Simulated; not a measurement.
# A low-energy model for Li2CrCl4 (C2/m): bands, U and J, part 2 of 3

Wanted: the parameters of a Hubbard-Kanamori model for Li2CrCl4 (C2/m).

Non-magnetic LDA, then constrained RPA, plane waves, PAW.

So far. Step 3 (Constrained RPA: Cr t2g, bands v2 to c1, 2×2×4 mesh …): On the Cr t2g shell, screening brings the on-site interaction from 17.1 eV down to U = 2.43 eV.

### 4. Constrained RPA: Cr d, bands v2 to c3, 2×2×4 mesh, medium accuracy

Level of this step: constrained RPA on LDA, plane waves, PAW.

The input, input.yaml:

```yaml
crystal:
  lattice:
    - [2.60967489, 5.077206, 2.68400649]
    - [2.60967489, -5.077206, 2.68400649]
    - [2.45785546, 0.0, -2.89516586]
  atoms:
    - { symbol: Li, position: [0.0, 0.5, 0.5] }
    - { symbol: Li, position: [0.5, 0.0, 0.5] }
    - { symbol: Cr, position: [0.0, 0.0, 0.0] }
    - { symbol: Cl, position: [0.241772, 0.241772, 0.464263] }
    - { symbol: Cl, position: [0.236769, 0.763231, 0.0] }
    - { symbol: Cl, position: [0.758228, 0.758228, 0.535737] }
    - { symbol: Cl, position: [0.763231, 0.236769, 0.0] }
kpoints:
  mp_grid: { grid: [4, 4, 6] }
hamiltonian:
  xc: lda
scf:
  occupations: { method: gaussian, width: 0.08 }
  n_extra_bands: 19
  max_iter: 150
  lower_state_search: "off"
output:
  crpa:
    kmesh: [2, 2, 4]
    target_bands: [v2, c3]
    projections: [{ species: Cr, l: d, shell: 3 }]
  local_orbitals:
    kmesh: [4, 4, 8]
    orbitals: [{ species: Cr, l: d, shell: 3 }]
    window: { bands: [v2, c3] }
    seedname: lo
```

On the command line:

```console
dft run input.yaml --threads 4 --pin off --max-ram 9216MiB --backend cpu --events-out ev --progress --plain --runs-dir out
```

Numbers of over 12 decimals in the logs are rounded to 6 here.

The log of the run:

```text
[...]
Crystal: 7 atoms, lattice volume = 143.709 Å³
Basis set: ecut = 420 eV, 2801 PW (Γ)
Bands: 43, of which v1, the nominal top of the filled ones, is band 24 counted from 1 (23 counted from 0)
Symmetry: 4 space group operations
[...]
k-points: 34 of 96
[...]
SCF iter   1: F=—  HF=-7910.021832 eV  |F-HF|=—  |Δ(HF+E_count)|=         —  Δρ=1.02e-2  dr2=8.84e-2  ethr=1.77e-3  ⟨swp⟩=5.5  Hψ=6266  notcnv=0  defer=225
[...]
SCF iter  15: F=-7909.990032 eV  HF=-7909.990032 eV  |F-HF|=4.79e-8  |Δ(HF+E_count)|=   3.77e-8  Δρ=1.06e-5  dr2=7.10e-8  ethr=2.08e-10  ⟨swp⟩=8.1  Hψ=6217  notcnv=0
SCF 1 converged in 15 iterations: F = -7909.990032 eV  dr2 = 7.10e-8
[...]
cRPA screening: q 1/16
cRPA screening: q 2/16
cRPA screening: q 4/16 (q-point 3)
cRPA screening: q 5/16
cRPA screening: q 7/16 (q-point 6)
cRPA screening: q 11/16 (q-point 7)
cRPA screening: q 13/16
cRPA screening: q 14/16
cRPA screening: q 16/16 (q-point 15)
SCF converged after 15 iterations
Free energy (F): -7909.990032 eV
[...]
Internal energy: -7909.920846 eV  (E = F + TS)
E sigma→0 (E₀):  -7909.955439 eV
Entropy (-TS):   -0.069186 eV (-9.884 meV/atom)
Fermi energy:    4.851404 eV
[...]
--- Band table (eV; the first three rows and the last of 34) ---
  k-point 0: bands = [... 20 lower, 1.4119, 1.5518, 4.3647, 4.8367, 4.8968, 5.1464, 6.2315, 7.3303, ... 15 higher]
  k-point 1: bands = [... 20 lower, 1.2910, 1.4718, 4.5997, 4.8326, 4.8651, 5.1109, 6.1428, 7.9070, ... 15 higher]
  k-point 2: bands = [... 20 lower, 0.8751, 1.3006, 4.7756, 4.8393, 4.8739, 5.2793, 5.9683, 8.9407, ... 15 higher]
  k-point 33: bands = [... 20 lower, 0.8970, 1.3831, 4.6098, 4.6664, 4.9061, 5.4567, 6.2720, 8.1440, ... 15 higher]
[...]
χ-basis size per q: N_G = 510..530
[...]
Site 2, 3D, 5 of 5 d orbitals (Wannier functions 1, 2, 3, 4, 5; wannier90's mr 1, 2, 3, 4, 5):
      screened: U = 4.5677 eV, U' = 3.6548 eV, J = 0.4452 eV
      screened d-shell averages: U_bar = F0 = 3.8374 eV, J_bar = 0.6277 eV
      screened, to within: U = 1.6e-2 eV, U' = 1.6e-2 eV, J = 6.3e-4 eV
      screened d-shell averages, to within: U_bar = 1.5e-2 eV, J_bar = 8.8e-4 eV
      bare: V = 17.2236 eV, V' = 16.0274 eV, J = 0.5624 eV
      bare d-shell averages: V_bar = F0 = 16.2666 eV, J_bar = 0.8017 eV
[...]
```

Run time: 92 s. Hardware: 4 threads of Arm Neoverse V2, shared host; peak memory 0.7 GiB.

This step gave:

- U: 4.568 eV
- U prime (inter-orbital): 3.655 eV
- J: 0.4452 eV
- bare V: 17.22 eV
- bare J: 0.5624 eV
- stated bound on U: 0.01582 eV
- U over bare V: 0.2652
- electrons in the window: 4.000
- head of the constrained inverse dielectric matrix: 0.3096
- least eigenvalue of the projection's overlap: 0.6981
- target functions: 5
- bands in the sums: 54
- r.m.s. miss of the model bands: 2.35e-4 eV
- width of the target bands: 1.907 eV
- weight of the projected orbitals in the window: 0.8497

On the Cr d shell, screening brings the on-site interaction from 17.2 eV down to U = 4.57 eV.

Kanamori averages over each shell's functions. Crpa shells, by row:

| site | element | shell | orbitals | U (eV) | U' (eV) | J (eV) | bare V (eV) | bare V' (eV) | bare J (eV) | bound on U (eV) |
| --- | --- | --- | --- | --- | --- | --- | --- | --- | --- | --- |
| 3 | Cr | 3D | 5 | 4.568 | 3.655 | 0.4452 | 17.22 | 16.03 | 0.5624 | 0.01582 |

Density-density elements U_iijj, eV. U matrix, by row:

| orbital | Cr3 dz2 | Cr3 dxz | Cr3 dyz | Cr3 dx2-y2 | Cr3 dxy |
| --- | --- | --- | --- | --- | --- |
| Cr3 dz2 | 4.494 | 3.874 | 3.862 | 3.293 | 3.463 |
| Cr3 dxz | 3.874 | 4.782 | 3.754 | 3.525 | 3.73 |
| Cr3 dyz | 3.862 | 3.754 | 4.747 | 3.522 | 3.722 |
| Cr3 dx2-y2 | 3.293 | 3.525 | 3.522 | 4.165 | 3.805 |
| Cr3 dxy | 3.463 | 3.73 | 3.722 | 3.805 | 4.651 |

Exchange elements U_ijji, eV. J matrix, by row:

| orbital | Cr3 dz2 | Cr3 dxz | Cr3 dyz | Cr3 dx2-y2 | Cr3 dxy |
| --- | --- | --- | --- | --- | --- |
| Cr3 dz2 | - | 0.386 | 0.382 | 0.476 | 0.512 |
| Cr3 dxz | 0.386 | - | 0.499 | 0.46 | 0.499 |
| Cr3 dyz | 0.382 | 0.499 | - | 0.456 | 0.495 |
| Cr3 dx2-y2 | 0.476 | 0.46 | 0.456 | - | 0.286 |
| Cr3 dxy | 0.512 | 0.499 | 0.495 | 0.286 | - |

Projected local orbitals of the target window. Electronic bands along the path, in eV, zero at the Fermi level; # counts the bands kept:

| point | #1 | #2 | #3 | #4 | #5 |
| --- | --- | --- | --- | --- | --- |
| Γ | -0.49 | -0.01 | 0.05 | 0.29 | 1.38 |
| Y | -0.46 | 0.03 | 0.15 | 0.22 | 0.97 |
| M | -0.24 | -0.18 | 0.05 | 0.61 | 1.42 |
| A | -0.11 | 0.04 | 0.05 | 0.55 | 1.07 |
| Γ | -0.49 | -0.01 | 0.05 | 0.29 | 1.38 |
| jump to L2 | -0.16 | -0.09 | 0.05 | 0.51 | 1.23 |
| Γ | -0.49 | -0.01 | 0.05 | 0.29 | 1.38 |
| V2 | -0.43 | 0.01 | 0.05 | 0.31 | 1.26 |

The same for Kohn-Sham, solved directly:

| point | #1 | #2 | #3 | #4 | #5 |
| --- | --- | --- | --- | --- | --- |
| Γ | -0.49 | -0.01 | 0.05 | 0.29 | 1.38 |
| Y | -0.46 | 0.03 | 0.15 | 0.22 | 0.97 |
| M | -0.24 | -0.18 | 0.05 | 0.61 | 1.42 |
| A | -0.11 | 0.04 | 0.05 | 0.55 | 1.07 |
| Γ | -0.49 | -0.01 | 0.05 | 0.29 | 1.38 |
| L2 | -0.16 | -0.09 | 0.05 | 0.51 | 1.23 |
| Γ | -0.49 | -0.01 | 0.05 | 0.29 | 1.38 |
| V2 | -0.43 | 0.01 | 0.05 | 0.31 | 1.26 |

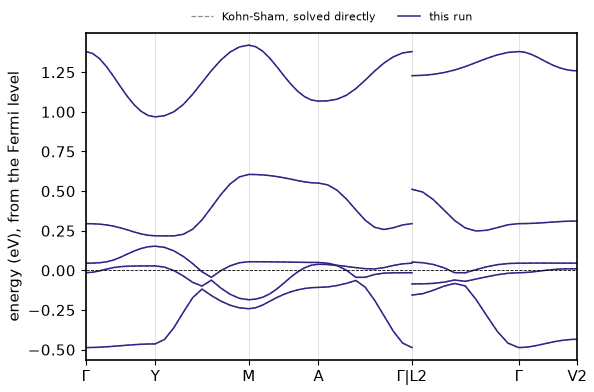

Electronic bands along the path; dashed: Kohn-Sham, solved directly.

Onsite levels, by row:

| orbital | level less Fermi level (eV) |
| --- | --- |
| Cr3 dz2 | 0.3136 |
| Cr3 dxz | -0.0911 |
| Cr3 dyz | -0.0506 |
| Cr3 dx2-y2 | 1.198 |
| Cr3 dxy | -0.0301 |

Largest distinct elements between sites. Hoppings, by row:

| from | to | cell | distance (Å) | t (eV) |
| --- | --- | --- | --- | --- |
| Cr3 dxz | Cr3 dxz | 0 0 1 | 3.798 | -0.1263 |
| Cr3 dz2 | Cr3 dxz | 0 0 1 | 3.798 | -0.0962 |
| Cr3 dz2 | Cr3 dz2 | 0 0 1 | 3.798 | -0.0636 |
| Cr3 dxz | Cr3 dx2-y2 | 0 0 1 | 3.798 | -0.0606 |
| Cr3 dyz | Cr3 dyz | 0 0 1 | 3.798 | 0.0508 |
| Cr3 dx2-y2 | Cr3 dx2-y2 | -1 0 -1 | 7.177 | 0.0501 |
| Cr3 dxy | Cr3 dxy | 0 0 -1 | 3.798 | 0.031 |
| Cr3 dx2-y2 | Cr3 dz2 | 0 0 -2 | 7.596 | -0.0254 |
| Cr3 dxy | Cr3 dxy | 0 -1 -1 | 7.177 | -0.0226 |
| Cr3 dz2 | Cr3 dx2-y2 | 1 0 -1 | 7.545 | 0.0207 |
| Cr3 dx2-y2 | Cr3 dz2 | 1 1 0 | 7.487 | -0.0177 |
| Cr3 dxz | Cr3 dx2-y2 | 1 1 1 | 8.066 | 0.016 |

### 5. Constrained RPA: Cr t2g + anion p, bands v14 to c1, 2×2×4 mesh, medium accuracy

input.yaml, the sections that differ from step 4:

```yaml
output:
  crpa:
    kmesh: [2, 2, 4]
    target_bands: [v14, c1]
    projections:
      - { species: Cr, l: d, shell: 3, orbitals: [dxz, dyz, dxy] }
      - { species: Cl, l: p, shell: 3 }
  local_orbitals:
    kmesh: [4, 4, 8]
    orbitals:
      - { species: Cr, l: d, shell: 3, orbitals: [dxz, dyz, dxy] }
      - { species: Cl, l: p, shell: 3 }
    window: { bands: [v14, c1] }
    seedname: lo
# crystal, kpoints, hamiltonian, scf: as in step 4
```

The log of the run:

```text
[...]
Crystal: 7 atoms, lattice volume = 143.709 Å³
Basis set: ecut = 420 eV, 2801 PW (Γ)
Bands: 43, of which v1, the nominal top of the filled ones, is band 24 counted from 1 (23 counted from 0)
Symmetry: 4 space group operations
[...]
k-points: 34 of 96
[...]
SCF iter   1: F=—  HF=-7910.021832 eV  |F-HF|=—  |Δ(HF+E_count)|=         —  Δρ=1.02e-2  dr2=8.84e-2  ethr=1.77e-3  ⟨swp⟩=5.5  Hψ=6266  notcnv=0  defer=225
[...]
SCF iter  15: F=-7909.990032 eV  HF=-7909.990032 eV  |F-HF|=4.79e-8  |Δ(HF+E_count)|=   3.77e-8  Δρ=1.06e-5  dr2=7.10e-8  ethr=2.08e-10  ⟨swp⟩=8.1  Hψ=6217  notcnv=0
SCF 1 converged in 15 iterations: F = -7909.990032 eV  dr2 = 7.10e-8
[...]
cRPA screening: q 1/16
cRPA screening: q 2/16
cRPA screening: q 4/16 (q-point 3)
cRPA screening: q 5/16
cRPA screening: q 7/16 (q-point 6)
cRPA screening: q 11/16 (q-point 7)
cRPA screening: q 13/16
cRPA screening: q 14/16
cRPA screening: q 16/16 (q-point 15)
SCF converged after 15 iterations
Free energy (F): -7909.990032 eV
[...]
Internal energy: -7909.920846 eV  (E = F + TS)
E sigma→0 (E₀):  -7909.955439 eV
Entropy (-TS):   -0.069186 eV (-9.884 meV/atom)
Fermi energy:    4.851404 eV
[...]
--- Band table (eV; the first three rows and the last of 34) ---
  k-point 0: bands = [... 20 lower, 1.4119, 1.5518, 4.3647, 4.8367, 4.8968, 5.1464, 6.2315, 7.3303, ... 15 higher]
  k-point 1: bands = [... 20 lower, 1.2910, 1.4718, 4.5997, 4.8326, 4.8651, 5.1109, 6.1428, 7.9070, ... 15 higher]
  k-point 2: bands = [... 20 lower, 0.8751, 1.3006, 4.7756, 4.8393, 4.8739, 5.2793, 5.9683, 8.9407, ... 15 higher]
  k-point 33: bands = [... 20 lower, 0.8970, 1.3831, 4.6098, 4.6664, 4.9061, 5.4567, 6.2720, 8.1440, ... 15 higher]
[...]
χ-basis size per q: N_G = 510..530
[...]
Each shell's averages of U are screened by what lies outside the whole window alone: parameters of one model of all the shells.
    Site 2, 3D, 3 of 5 d orbitals (Wannier functions 1, 2, 3; wannier90's mr 2, 3, 5):
      screened: U = 2.6477 eV, U' = 1.6816 eV, J = 0.4211 eV
      screened, to within: U = 2.1e-3 eV, U' = 2.0e-3 eV, J = 5.1e-4 eV
      bare: V = 18.1969 eV, V' = 16.8589 eV, J = 0.6535 eV
    Site 3, 3P, 3 of 3 p orbitals (Wannier functions 4, 5, 6; wannier90's mr 1, 2, 3):
      screened: U = 4.2467 eV, U' = 3.2395 eV, J = 0.4528 eV
      screened, to within: U = 3.7e-3 eV, U' = 3.7e-3 eV, J = 5.3e-4 eV
      bare: V = 13.3308 eV, V' = 11.7976 eV, J = 0.6807 eV
    Site 4, 3P, 3 of 3 p orbitals (Wannier functions 7, 8, 9; wannier90's mr 1, 2, 3):
      screened: U = 4.7152 eV, U' = 3.6911 eV, J = 0.4696 eV
      screened, to within: U = 4.3e-3 eV, U' = 4.3e-3 eV, J = 5.5e-4 eV
      bare: V = 13.4549 eV, V' = 11.9310 eV, J = 0.6959 eV
    Site 5, 3P, 3 of 3 p orbitals (Wannier functions 10, 11, 12; wannier90's mr 1, 2, 3):
      screened: U = 4.2467 eV, U' = 3.2395 eV, J = 0.4528 eV
      screened, to within: U = 3.7e-3 eV, U' = 3.7e-3 eV, J = 5.3e-4 eV
      bare: V = 13.3308 eV, V' = 11.7976 eV, J = 0.6807 eV
    Site 6, 3P, 3 of 3 p orbitals (Wannier functions 13, 14, 15; wannier90's mr 1, 2, 3):
      screened: U = 4.7152 eV, U' = 3.6911 eV, J = 0.4696 eV
      screened, to within: U = 4.3e-3 eV, U' = 4.3e-3 eV, J = 5.5e-4 eV
      bare: V = 13.4549 eV, V' = 11.9310 eV, J = 0.6959 eV
[...]
```

Wall time 5.8 min (4 threads); peak memory 0.92 GiB; 22 min of CPU time.

This step gave:

* U: 2.648 eV
* U prime (inter-orbital): 1.682 eV
* J: 0.4211 eV
* bare V: 18.20 eV
* bare J: 0.6535 eV
* stated bound on U: 0.002014 eV
* U over bare V: 0.1455
* electrons in the window: 28.00
* head of the constrained inverse dielectric matrix: 0.1164
* least eigenvalue of the projection's overlap: 0.6731
* target functions: 15
* bands in the sums: 50
* r.m.s. miss of the model bands: 3.38e-4 eV
* width of the target bands: 6.482 eV
* weight of the projected orbitals in the window: 0.9646

On the Cr t2g shell, screening brings the on-site interaction from 18.2 eV down to U = 2.65 eV.

Kanamori averages over each shell's functions. Crpa shells, by row:

| site | element | shell | orbitals | U (eV) | U' (eV) | J (eV) | bare V (eV) | bare V' (eV) | bare J (eV) | bound on U (eV) |
| --- | --- | --- | --- | --- | --- | --- | --- | --- | --- | --- |
| 3 | Cr | 3D | 3 | 2.648 | 1.682 | 0.4211 | 18.2 | 16.86 | 0.6535 | 0.002014 |
| 4 | Cl | 3P | 3 | 4.247 | 3.24 | 0.4528 | 13.33 | 11.8 | 0.6807 | 0.003692 |
| 5 | Cl | 3P | 3 | 4.715 | 3.691 | 0.4696 | 13.45 | 11.93 | 0.6959 | 0.004222 |
| 6 | Cl | 3P | 3 | 4.247 | 3.24 | 0.4528 | 13.33 | 11.8 | 0.6807 | 0.003692 |
| 7 | Cl | 3P | 3 | 4.715 | 3.691 | 0.4696 | 13.45 | 11.93 | 0.6959 | 0.004222 |

Density-density elements U_iijj, eV. U matrix, by row:

| orbital | Cr3 dxz | Cr3 dyz | Cr3 dxy | Cl4 pz | Cl4 px | Cl4 py | Cl5 pz | Cl5 px | Cl5 py | Cl6 pz | Cl6 px | Cl6 py | Cl7 pz | Cl7 px | Cl7 py |
| --- | --- | --- | --- | --- | --- | --- | --- | --- | --- | --- | --- | --- | --- | --- | --- |
| Cr3 dxz | 2.195 | 1.55 | 1.639 | 0.849 | 1.018 | 0.809 | 0.324 | 0.323 | 0.326 | 0.216 | 0.217 | 0.21 | 0.324 | 0.323 | 0.326 |
| Cr3 dyz | 1.55 | 2.746 | 1.855 | 0.756 | 0.88 | 0.754 | 0.346 | 0.348 | 0.345 | 0.212 | 0.214 | 0.208 | 0.346 | 0.348 | 0.345 |
| Cr3 dxy | 1.639 | 1.855 | 3.003 | 0.904 | 1.175 | 0.954 | 0.353 | 0.349 | 0.349 | 0.219 | 0.221 | 0.215 | 0.353 | 0.349 | 0.349 |
| Cl4 pz | 0.849 | 0.756 | 0.904 | 4.048 | 3.114 | 3.291 | 0.497 | 0.461 | 0.482 | 0.367 | 0.382 | 0.361 | 0.497 | 0.461 | 0.482 |
| Cl4 px | 1.018 | 0.88 | 1.175 | 3.114 | 4.129 | 3.314 | 0.468 | 0.436 | 0.447 | 0.382 | 0.381 | 0.366 | 0.468 | 0.436 | 0.447 |
| Cl4 py | 0.809 | 0.754 | 0.954 | 3.291 | 3.314 | 4.563 | 0.539 | 0.485 | 0.497 | 0.361 | 0.366 | 0.356 | 0.539 | 0.485 | 0.497 |
| Cl5 pz | 0.324 | 0.346 | 0.353 | 0.497 | 0.468 | 0.539 | 4.821 | 3.825 | 3.613 | 0.451 | 0.477 | 0.506 | 0.228 | 0.228 | 0.234 |
| Cl5 px | 0.323 | 0.348 | 0.349 | 0.461 | 0.436 | 0.485 | 3.825 | 4.893 | 3.636 | 0.486 | 0.517 | 0.567 | 0.228 | 0.23 | 0.235 |
| Cl5 py | 0.326 | 0.345 | 0.349 | 0.482 | 0.447 | 0.497 | 3.613 | 3.636 | 4.432 | 0.464 | 0.502 | 0.522 | 0.234 | 0.235 | 0.243 |
| Cl6 pz | 0.216 | 0.212 | 0.219 | 0.367 | 0.382 | 0.361 | 0.451 | 0.486 | 0.464 | 4.048 | 3.114 | 3.291 | 0.451 | 0.486 | 0.464 |
| Cl6 px | 0.217 | 0.214 | 0.221 | 0.382 | 0.381 | 0.366 | 0.477 | 0.517 | 0.502 | 3.114 | 4.129 | 3.314 | 0.477 | 0.517 | 0.502 |
| Cl6 py | 0.21 | 0.208 | 0.215 | 0.361 | 0.366 | 0.356 | 0.506 | 0.567 | 0.522 | 3.291 | 3.314 | 4.563 | 0.506 | 0.567 | 0.522 |
| Cl7 pz | 0.324 | 0.346 | 0.353 | 0.497 | 0.468 | 0.539 | 0.228 | 0.228 | 0.234 | 0.451 | 0.477 | 0.506 | 4.821 | 3.825 | 3.613 |
| Cl7 px | 0.323 | 0.348 | 0.349 | 0.461 | 0.436 | 0.485 | 0.228 | 0.23 | 0.235 | 0.486 | 0.517 | 0.567 | 3.825 | 4.893 | 3.636 |
| Cl7 py | 0.326 | 0.345 | 0.349 | 0.482 | 0.447 | 0.497 | 0.234 | 0.235 | 0.243 | 0.464 | 0.502 | 0.522 | 3.613 | 3.636 | 4.432 |

Exchange elements U_ijji, eV. J matrix, by row:

| orbital | Cr3 dxz | Cr3 dyz | Cr3 dxy | Cl4 pz | Cl4 px | Cl4 py | Cl5 pz | Cl5 px | Cl5 py | Cl6 pz | Cl6 px | Cl6 py | Cl7 pz | Cl7 px | Cl7 py |
| --- | --- | --- | --- | --- | --- | --- | --- | --- | --- | --- | --- | --- | --- | --- | --- |
| Cr3 dxz | - | 0.39 | 0.399 | 0.034 | 0.084 | 0.007 | 0 | 0 | 0 | 0 | 0 | 0 | 0 | 0 | 0 |
| Cr3 dyz | 0.39 | - | 0.475 | 0.004 | 0.045 | 0.004 | 0 | 0 | 0 | 0 | 0 | 0 | 0 | 0 | 0 |
| Cr3 dxy | 0.399 | 0.475 | - | 0.006 | 0.083 | 0.029 | 0 | 0 | 0 | 0 | 0 | 0 | 0 | 0 | 0 |
| Cl4 pz | 0.034 | 0.004 | 0.006 | - | 0.435 | 0.461 | 0.002 | 0.001 | 0.002 | 0.001 | 0.002 | 0 | 0.002 | 0.001 | 0.002 |
| Cl4 px | 0.084 | 0.045 | 0.083 | 0.435 | - | 0.462 | 0.001 | 0 | 0.001 | 0.002 | 0.002 | 0.001 | 0.001 | 0 | 0.001 |
| Cl4 py | 0.007 | 0.004 | 0.029 | 0.461 | 0.462 | - | 0.004 | 0.001 | 0.002 | 0 | 0.001 | 0 | 0.004 | 0.001 | 0.002 |
| Cl5 pz | 0 | 0 | 0 | 0.002 | 0.001 | 0.004 | - | 0.491 | 0.458 | 0 | 0.001 | 0.001 | 0 | 0 | 0 |
| Cl5 px | 0 | 0 | 0 | 0.001 | 0 | 0.001 | 0.491 | - | 0.459 | 0.001 | 0.002 | 0.004 | 0 | 0 | 0 |
| Cl5 py | 0 | 0 | 0 | 0.002 | 0.001 | 0.002 | 0.458 | 0.459 | - | 0.001 | 0.003 | 0.003 | 0 | 0 | 0 |
| Cl6 pz | 0 | 0 | 0 | 0.001 | 0.002 | 0 | 0 | 0.001 | 0.001 | - | 0.435 | 0.461 | 0 | 0.001 | 0.001 |
| Cl6 px | 0 | 0 | 0 | 0.002 | 0.002 | 0.001 | 0.001 | 0.002 | 0.003 | 0.435 | - | 0.462 | 0.001 | 0.002 | 0.003 |
| Cl6 py | 0 | 0 | 0 | 0 | 0.001 | 0 | 0.001 | 0.004 | 0.003 | 0.461 | 0.462 | - | 0.001 | 0.004 | 0.003 |
| Cl7 pz | 0 | 0 | 0 | 0.002 | 0.001 | 0.004 | 0 | 0 | 0 | 0 | 0.001 | 0.001 | - | 0.491 | 0.458 |
| Cl7 px | 0 | 0 | 0 | 0.001 | 0 | 0.001 | 0 | 0 | 0 | 0.001 | 0.002 | 0.004 | 0.491 | - | 0.459 |
| Cl7 py | 0 | 0 | 0 | 0.002 | 0.001 | 0.002 | 0 | 0 | 0 | 0.001 | 0.003 | 0.003 | 0.458 | 0.459 | - |

Projected local orbitals of the target window. The electronic bands at the labelled points (eV, zero at the Fermi level; # counts the bands kept):

| point | #11 | #12 | #13 | #14 | #15 |
| --- | --- | --- | --- | --- | --- |
| Γ | -3.44 | -3.30 | -0.49 | -0.01 | 0.05 |
| Y | -3.68 | -3.63 | -0.46 | 0.03 | 0.15 |
| M | -3.95 | -3.47 | -0.24 | -0.18 | 0.05 |
| A | -4.23 | -3.64 | -0.11 | 0.04 | 0.05 |
| Γ | -3.44 | -3.30 | -0.49 | -0.01 | 0.05 |
| jump to L2 | -3.94 | -3.94 | -0.16 | -0.09 | 0.05 |
| Γ | -3.44 | -3.30 | -0.49 | -0.01 | 0.05 |
| V2 | -3.52 | -3.47 | -0.43 | 0.01 | 0.05 |

The same for Kohn-Sham, solved directly:

| point | #11 | #12 | #13 | #14 | #15 |
| --- | --- | --- | --- | --- | --- |
| Γ | -3.44 | -3.30 | -0.49 | -0.01 | 0.05 |
| Y | -3.68 | -3.63 | -0.46 | 0.03 | 0.15 |
| M | -3.95 | -3.47 | -0.24 | -0.18 | 0.05 |
| A | -4.23 | -3.64 | -0.11 | 0.04 | 0.05 |
| Γ | -3.44 | -3.30 | -0.49 | -0.01 | 0.05 |
| L2 | -3.94 | -3.94 | -0.16 | -0.09 | 0.05 |
| Γ | -3.44 | -3.30 | -0.49 | -0.01 | 0.05 |
| V2 | -3.52 | -3.47 | -0.43 | 0.01 | 0.05 |

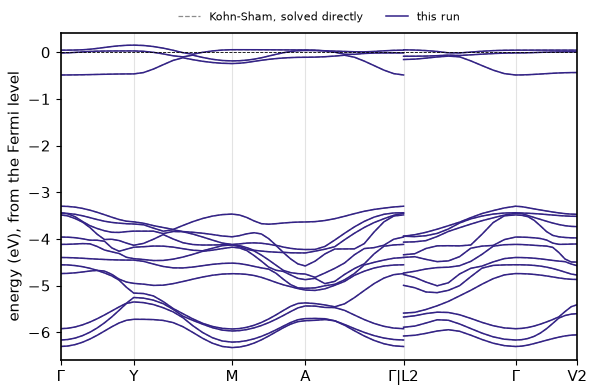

Electronic bands along the path; dashed: Kohn-Sham, solved directly.

(Continued in part 3 of 3.)

[Paths, hosts, dates, memory and timing lines, banners, echoed tables and standing remarks are left out of the program output.]

[Logs are printed without paths, hosts, clocks, repeated set-up lines and the standing remarks that a program may print on its own settings, such as how far it seeks lower states.]

[Runs of the session that timed out or met a known fault of the program may be left out.]

[Hosts, paths, dates, database ids (printed as entryN), source tags and the programs' standing remarks are cut or masked in the printed files.]
